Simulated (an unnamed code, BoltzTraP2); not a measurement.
## Band extrema and thermoelectric coefficients of LiVO2

Wanted: the gap, valleys, effective masses and constant-relaxation-time transport of LiVO2.

Method: DFT PBEsol+U, scalar-relativistic, plane waves, PAW, in the unnamed code.

### Step 1. Set-up

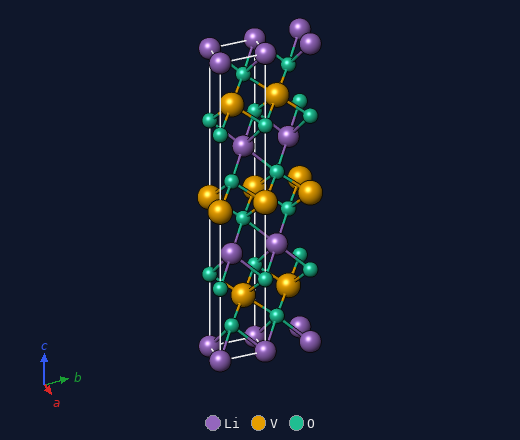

The starting structure, seen slightly off an axis (lithium purple, vanadium orange, oxygen teal). 1×2×1 cells are drawn. This picture shows the conventional cell, with its axes. Bonds to atoms that aren't drawn are left out. Some periodic images of atoms are drawn too.

### Step 2. A first look on a coarse mesh

A coarse mesh with broad smearing shows cheaply whether there is a gap and how far the cell is from rest, and whether the moments survive. The later settings follow from it.

Contents of input.yaml:

```yaml
crystal:
  lattice:
    - [1.41865, 0.819058, 4.924467]
    - [-1.41865, 0.819058, 4.924467]
    - [0.0, -1.638116, 4.924467]
  atoms:
    - { symbol: Li, position: [1.0, 0.0, 0.0] }
    - { symbol: V, position: [0.5, 0.5, 0.5], spin: 2.0 }
    - { symbol: O, position: [0.2418, 0.2418, 0.2418] }
    - { symbol: O, position: [0.7582, 0.7582, 0.7582] }
kpoints:
  mp_grid: { grid: [9, 9, 9] }
hamiltonian:
  xc: pbesol
  hubbard: { sites: [{ species: V, l: d, u_eff: 3.25 }] }
scf:
  occupations: { method: gaussian, width: 0.1 }
  lower_state_search: "off"
output:
  forces: true
  stress: true
  eigenvalues: true
  populations: true
magnetization:
  spin_polarized: true
```

The run is started by

```sh
$ dft run input.yaml --threads 2 --pin off --max-ram 5120MiB --backend cpu --events-out ev --progress --plain --runs-dir out
```

Numbers of over 12 decimals in the logs are rounded to 6 here.

The program printed:

```text
basis.fft_grid_basis auto: the FFT boxes are laid along the combinations [[1, 0, -1], [0, 1, -1], [0, 0, 1]] of the cell's own vectors, 2.837, 2.837 and 5.190 Å long. The dense box has 20×20×36 points. Along the cell's own vectors, as sized, it would have 36×36×36, 3.24 times as many. Of the 12 symmetry operations that the crystal satisfies within crystal.symmetry.tolerance (time reversal apart; of a slab, those that [...]
Li: projections on atomic orbitals take those of the free atom 1s2 2s1, of charge +0.00 (hamiltonian.pseudopotentials.projection_atoms); the dataset's partial waves leave at most 8.9e-11 of an orbital's norm unspanned inside its sphere
V: projections on atomic orbitals take those of the free atom [Ne] 3s2 3p6 3d3 4s2, of charge +0.00 (hamiltonian.pseudopotentials.projection_atoms); the dataset's partial waves leave at most 5.8e-7 of an orbital's norm unspanned inside its sphere
O: projections on atomic orbitals take those of the free atom [He] 2s2 2p4, of charge +0.00 (hamiltonian.pseudopotentials.projection_atoms); the dataset's partial waves leave at most 1.9e-8 of an orbital's norm unspanned inside its sphere
Engine: dft, x86_64-unknown-linux-gnu
Pseudopotentials: kind: paw
Pseudopotential: Li, paw, valence charge 3, recommended cutoff 420 eV (normal), Li.paw
Pseudopotential: V, paw, valence charge 13, recommended cutoff 420 eV (normal), V.paw
Pseudopotential: O, paw, valence charge 6, recommended cutoff 420 eV (normal), O.paw
Functional definition: PBEsol
  exchange = pbesol_x
  correlation = pbesol_c
Crystal: 4 atoms, lattice volume = 34.332 Å³
Basis set: ecut = 420 eV, 671 PW (Γ), FFT grids on a1−a3, a2−a3, a3, exchange–correlation on 40×40×72 points (8 copies of the dense FFT grid, shifted against one another)
Bands: 19, of which v1, the nominal top of the filled ones, is band 14 counted from 1 (13 counted from 0)
Symmetry: 12 space group operations
Space group: R-3m (ITA 166), of the structure as read, at distance tolerance 3.3e-5 Å
Magnetic group: BNS 166.97 (UNI 1327), of the structure as read, at distance tolerance 3.3e-5 Å
k-points: 85 of 729
Non-local potential: Li, projectors of the file, l = 0: 3, l = 1: 2, l = 2: 1
Non-local potential: V, projectors of the file, l = 0: 3, l = 1: 2, l = 2: 3, l = 3: 1
Non-local potential: O, projectors of the file, l = 0: 2, l = 1: 2, l = 2: 1
PAW form: soft (Blöchl's): semilocal exchange-correlation on the pseudo side does not see the compensation charge
PAW frozen core: V, regenerated for the run's functional, and the local potential with it (the file was generated under x = pbe(κ = 0.804, μ = 0.219515), c = pbe(β = 0.066725))
PAW frozen core: O, regenerated for the run's functional, and the local potential with it (the file was generated under x = pbe(κ = 0.804, μ = 0.219515), c = pbe(β = 0.066725))
PAW one-centre angular grid: Li, 110 points (default); XC on 64 Gauss nodes
PAW one-centre angular grid: V, 590 points (default); XC on 64 Gauss nodes
PAW one-centre angular grid: O, 110 points (default); XC on 64 Gauss nodes
Initial density: superposition of atomic densities (chi_scale 0.1, normalization cell, long waves kept (reshape's long-wave potential 0.07 eV rms))
Starting moments: Σ|m| = 2 μB on 1 of 4 sites
Initial wavefunctions: pseudopotential atomic-orbital guess
Functional: x = pbesol(κ = 0.804, μ = 0.123457), c = pbesol(β = 0.046)
SCF iter   1: F=—  HF=-4211.304222 eV  |F-HF|=—  |Δ(HF+E_count)|=         —  Δρ=7.38e-2 (↑7.38e-2 ↓5.01e-2)  dr2=5.42e0  dr2_m=1.66e-1  M=2.000 μB ∫|m|=2.337 μB  β_m=1.00  ethr=3.10e-3  ⟨swp⟩=4.7  Hψ=12490  notcnv=0
preconditioner: auto → Kerker (q_TF=auto, 2.637 Å⁻¹)  [metal: Δε(μ)=0.025 eV  Ē_g=10.779 eV  σ=0.100 eV  W_gap=0.14  n_scr=10 (ndim 8)  ℏωp=26.9 eV  f_vac=0.000  D(μ)=1.93/eV (n_scr^D=22)]
spin=Collinear: Kerker preconditioning applied to the charge; magnetization (m = ρ↑ − ρ↓) channel mixes plain (no charge-response kernel on spin).
SCF iter   2: F=—  HF=-4211.017122 eV  |F-HF|=—  |Δ(HF+E_count)|=   2.87e-1  Δρ=2.51e-2 (↑2.51e-2 ↓2.26e-2)  dr2=8.95e-1  dr2_m=1.74e-2  M=2.000 μB ∫|m|=2.259 μB  β_m=0.30  ethr=3.10e-3  ⟨swp⟩=2.5  Hψ=7565  notcnv=0  defer=85
SCF iter   3: F=—  HF=-4211.131932 eV  |F-HF|=—  |Δ(HF+E_count)|=   1.15e-1  Δρ=2.02e-2 (↑2.02e-2 ↓1.42e-2)  dr2=3.81e-1  dr2_m=2.57e-2  M=2.000 μB ∫|m|=2.206 μB  β_m=0.30  ethr=3.10e-3  ⟨swp⟩=2.0  Hψ=3918  notcnv=0  defer=85
SCF iter   4: F=—  HF=-4211.219561 eV  |F-HF|=—  |Δ(HF+E_count)|=   8.76e-2  Δρ=1.37e-2 (↑1.37e-2 ↓8.37e-3)  dr2=5.04e-2  dr2_m=2.42e-2  M=2.000 μB ∫|m|=2.162 μB  β_m=0.30  ethr=1.36e-3  ⟨swp⟩=2.1  Hψ=5394  notcnv=0  defer=85
SCF iter   5: F=—  HF=-4211.304760 eV  |F-HF|=—  |Δ(HF+E_count)|=   8.52e-2  Δρ=1.12e-2 (↑1.12e-2 ↓6.05e-3)  dr2=2.92e-2  dr2_m=2.03e-2  M=2.000 μB ∫|m|=2.148 μB  β_m=1.00  ethr=1.80e-4  ⟨swp⟩=2.6  Hψ=5653  notcnv=0  defer=85
SCF iter   6: F=—  HF=-4211.380825 eV  |F-HF|=—  |Δ(HF+E_count)|=   7.61e-2  Δρ=5.77e-3 (↑5.77e-3 ↓2.31e-3)  dr2=9.17e-3  dr2_m=2.43e-3  M=2.000 μB ∫|m|=2.126 μB  β_m=0.30  ethr=1.04e-4  ⟨swp⟩=2.1  Hψ=5810  notcnv=0  defer=85
SCF iter   7: F=—  HF=-4211.436835 eV  |F-HF|=—  |Δ(HF+E_count)|=   5.60e-2  Δρ=5.97e-3 (↑5.97e-3 ↓1.56e-3)  dr2=4.95e-3  dr2_m=3.55e-3  M=2.000 μB ∫|m|=2.109 μB  β_m=0.30  ethr=3.28e-5  ⟨swp⟩=2.9  Hψ=5759  notcnv=0  defer=85
Mixer restart at iter 7: flushing history
spin-set hold released at iteration 7 (site moments contracting): the magnetisation degrees of freedom join the quasi-Newton model from the next iteration; the mixer history was flushed
SCF iter   8: F=—  HF=-4211.477921 eV  |F-HF|=—  |Δ(HF+E_count)|=   4.11e-2  Δρ=6.16e-3 (↑6.16e-3 ↓1.45e-3)  dr2=4.84e-3  dr2_m=3.76e-3  M=2.000 μB ∫|m|=2.096 μB  β_m=0.43  ethr=1.77e-5  ⟨swp⟩=1.0  Hψ=3546  notcnv=0  defer=85
SCF iter   9: F=—  HF=-4211.551183 eV  |F-HF|=—  |Δ(HF+E_count)|=   7.33e-2  Δρ=2.44e-3 (↑2.44e-3 ↓1.54e-3)  dr2=9.27e-4  dr2_m=8.56e-4  M=2.000 μB ∫|m|=2.058 μB  β_m=0.64  ethr=1.73e-5  ⟨swp⟩=2.0  Hψ=5611  notcnv=0  defer=85
[...]
SCF iter  11: F=—  HF=-4211.555125 eV  |F-HF|=—  |Δ(HF+E_count)|=   2.52e-4  Δρ=4.57e-4 (↑2.77e-4 ↓4.57e-4)  dr2=1.25e-4  dr2_m=1.05e-5  M=2.000 μB ∫|m|=2.046 μB  β_m=0.76  ethr=7.66e-7  ⟨swp⟩=2.3  Hψ=4720  notcnv=0  defer=85
SCF iter  12: F=—  HF=-4211.555123 eV  |F-HF|=—  |Δ(HF+E_count)|=   1.89e-6  Δρ=1.21e-4 (↑1.21e-4 ↓4.56e-5)  dr2=4.35e-6  dr2_m=1.40e-6  M=2.000 μB ∫|m|=2.045 μB  β_m=0.88  ethr=4.45e-7  ⟨swp⟩=2.0  Hψ=4566  notcnv=0  defer=85
SCF iter  13: F=—  HF=-4211.555126 eV  |F-HF|=—  |Δ(HF+E_count)|=   2.17e-6  Δρ=2.49e-5 (↑2.49e-5 ↓1.58e-5)  dr2=5.56e-7  dr2_m=5.73e-8  M=2.000 μB ∫|m|=2.045 μB  β_m=0.94  ethr=1.55e-8  ⟨swp⟩=2.0  Hψ=5339  notcnv=0  defer=85
iter 14 met the thresholds in force, and the SCF goes on: an eigenvalue changes by 0.87 meV, over its tolerance of 0.50 meV (output.eigenvalues, Limitations)
SCF iter  14: F=-4211.555126 eV  HF=-4211.555126 eV  |F-HF|=1.54e-8  |Δ(HF+E_count)|=   1.15e-7  Δρ=9.50e-6 (↑9.50e-6 ↓4.73e-6)  dr2=8.08e-8  dr2_m=6.47e-9  M=2.000 μB ∫|m|=2.045 μB  β_m=0.97  ethr=3.57e-10  ⟨swp⟩=4.6  Hψ=12623  notcnv=0
iter 15 met the thresholds in force, and the SCF goes on: an eigenvalue changes by 0.66 meV, over its tolerance of 0.50 meV (output.eigenvalues, Limitations)
SCF iter  15: F=-4211.555126 eV  HF=-4211.555126 eV  |F-HF|=1.71e-8  |Δ(HF+E_count)|=   2.05e-8  Δρ=3.22e-6 (↑3.22e-6 ↓2.59e-6)  dr2=2.24e-8  dr2_m=1.95e-10  M=2.000 μB ∫|m|=2.045 μB  β_m=1.00  ethr=2.88e-10  ⟨swp⟩=2.0  Hψ=10351  notcnv=0
Mixer restart at iter 15: flushing history
SCF iter  16: F=-4211.555126 eV  HF=-4211.555126 eV  |F-HF|=1.60e-7  |Δ(HF+E_count)|=   3.40e-8  Δρ=1.06e-5 (↑1.06e-5 ↓8.15e-6)  dr2=1.71e-7  dr2_m=7.52e-10  M=2.000 μB ∫|m|=2.045 μB  β_m=1.00  ethr=7.99e-11  ⟨swp⟩=2.2  Hψ=5563  notcnv=0  κ⁻¹=1.0e0(r=1)
SCF iter  17: F=-4211.555126 eV  HF=-4211.555126 eV  |F-HF|=3.64e-9  |Δ(HF+E_count)|=   3.69e-8  Δρ=1.99e-6 (↑1.99e-6 ↓1.83e-6)  dr2=4.09e-9  dr2_m=2.03e-11  M=2.000 μB ∫|m|=2.045 μB  ethr=7.99e-11  ⟨swp⟩=1.5  Hψ=9575  notcnv=0
SCF 1 converged in 17 iterations: F = -4211.555126 eV  dr2 = 4.09e-9
  greatest PAW one-centre occupation: 1.000 electrons in one spin orbital (limit 2), on the Li atom at site 0 (counted from 0), in its partial waves of l = 0
SCF converged after 17 iterations
an eigenvalue changed by more than its tolerance at an iteration that met the thresholds in force, so the SCF went on 2 times, its first undamped step at iteration 15: the last check found none over its tolerance
Magnetization: 2.0000 μB (15.0000 up, 13.0000 down)
Absolute magnetization: 2.0454 μB (∫|ρ↑−ρ↓|, with the PAW one-centre terms)
Spin contamination: 0.0105 ħ² per cell (⟨S²⟩ above its minimum at these occupations)
Per-site moments (μB) at R_I (Å): [(-0.000807098, 0.876213), (1.499527, 0.816236), (0.017240, 0.816236), (0.017240, 0.816236)]
Free energy (F): -4211.555126 eV
Harris-Foulkes:  -4211.555126 eV  (|F-HF|=3.64e-9)
Internal energy: -4211.555126 eV  (E = F + TS)
E sigma→0 (E₀):  -4211.555126 eV
Fermi energy:    11.920806 eV
--- Per-component energies (eV) ---
  E_band       = -263.410301
  E_kinetic    = 713.287762
  E_local      = -2083.786216  (includes V_loc(G=0)·N_el)
  E_nonlocal   = 20.866409
  E_hartree    = 868.609688
  E_xc         = -287.742573
  E_vxc        = -368.241108  (∫ρ·V_xc dr)
  E_hubbard    = 1.959580  (on-site DFT+U / exact-exchange correction)
  E_vhub       = -1.620787  (the Hubbard potential's part of the band-sum identity)
  E_paw        = -1411.913970  (= ΣΔE_a)
  E_vpaw       = -281.141434  (= ΣTr[D̂ρ^β])
  E_aug_tail   = 0.005218  (compensation charges beyond the density's cutoff)
  E_ewald      = -2033.061279
  E_core_change = 0.220255  (= ΣΔE_core)
  E_smearing   = -0.000000  (= −TS)
  E_closure    = 0.000000  (closes the sum)
  Σ components = -4211.555126   (vs F -4211.555126, Δ=0.00e0)
--- Forces (eV/Å), atoms counted from 1 ---
  atom   1  Li     0.00000000     0.00000000     0.00000000
  atom   2  V      0.00000000     0.00000000     0.00000000
  atom   3  O      0.00000000     0.00000000     0.92709862
  atom   4  O      0.00000000    -0.00000000    -0.92709862
  max |Σ_I F_I| component: 2.31e-18 eV/Å
--- Stress (GPa, compression-positive) ---
       18.116298       0.000000       0.000000
        0.000000      18.116298      -0.000000
        0.000000      -0.000000       4.818209
  P = ⅓ Tr σ = 13.6836 GPa (136.836 kbar)
--- Band table (eV; the first three rows and the last of 170) ---
  k-point 0 ↑: bands = [... 10 lower, 8.3694, 8.8991, 8.8991, 9.5307, 9.5307, 12.7502, 15.3239, 15.3239, ... 1 higher]
  k-point 1 ↑: bands = [... 10 lower, 7.9178, 8.3034, 8.5645, 9.8790, 10.0795, 12.7977, 14.9922, 15.3014, ... 1 higher]
  k-point 2 ↑: bands = [... 10 lower, 6.5524, 7.7114, 8.4440, 10.0426, 10.6338, 12.9291, 14.8159, 15.2855, ... 1 higher]
  k-point 84 ↓: bands = [... 10 lower, 7.6711, 8.2363, 8.7018, 14.1129, 14.5564, 14.7985, 15.9739, 16.3448, ... 1 higher]
Occupation matrices written to <dir>
--- Löwdin populations: 4 sites ---
  site symbol       q [e]    m [muB]
     0     Li      2.2788     0.0047
     1      V     11.7889     1.9588
     2      O      6.8872     0.0128
     3      O      6.8872     0.0128
  spilling = 0.005644 (of n_electrons = 28.000000)
```

Elapsed: 6.2 s, on 2 threads of Intel Xeon Platinum 8488C (Sapphire Rapids), shared host; peak memory 0.47 GiB.

This step gave:

```
free energy                         : -4211.5551 eV
magnetization                       : 2.000 μB
absolute magnetization              : 2.045 μB
site moments                        : -8.07e-4, 1.500, 0.01724, 0.01724 μB
pressure                            : 13.68 GPa
energy per atom                     : -1052.8888 eV
volume per atom                     : 8.583 Å³
gap by spin                         : 1.641, 3.957 eV
VBM k                               : 0, 0.3333, -0.3333
CBM k                               : 0, 0.3333, -0.3333
gap on the ground-state mesh        : 1.641 eV
direct gap on the ground-state mesh : 1.641 eV
```

Site moment by atom:

| atom | site moment (μB) |
| --- | --- |
| Li1 | 0.00 |
| V2 | 1.50 |
| O3 | 0.02 |
| O4 | 0.02 |

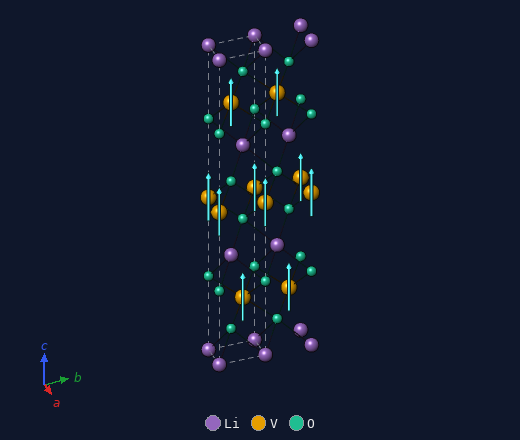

Site moment as arrows, the longest 1.50 μB. Up and down stand for the sign. Arrows give size and sign along the axis of quantisation, drawn up and down the page. Bonds to atoms that aren't drawn are left out. 1×2×1 conventional cells are drawn. Some periodic images of atoms are drawn too.

Force by atom:

| atom | x (eV/Å) | y (eV/Å) | z (eV/Å) | size |
| --- | --- | --- | --- | --- |
| Li1 | 0.000 | 0.000 | 0.000 | 0.000 |
| V2 | 0.000 | 0.000 | 0.000 | 0.000 |
| O3 | 0.000 | 0.000 | 0.927 | 0.927 |
| O4 | 0.000 | 0.000 | -0.927 | 0.927 |

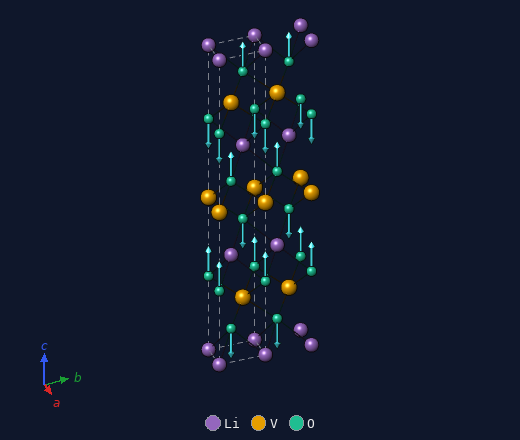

Force as arrows, the longest 0.927 eV/Å. Bonds to atoms that aren't drawn are left out. 1×2×1 conventional cells are drawn. Some periodic images of atoms are drawn too.

The cell starts compressed (13.7 GPa), and the mesh shows a gap of 1.64 eV.

[end of part 1 of 4]

[Launcher and loader lines and one remark on files are left out of these logs.]

[Logs are printed without paths, hosts, clocks, repeated set-up lines and the standing remarks that a program may print on its own settings, such as how far it seeks lower states.]

[Hosts, paths, dates, database ids (printed as entryN), source tags and the programs' standing remarks are cut or masked in the printed files.]
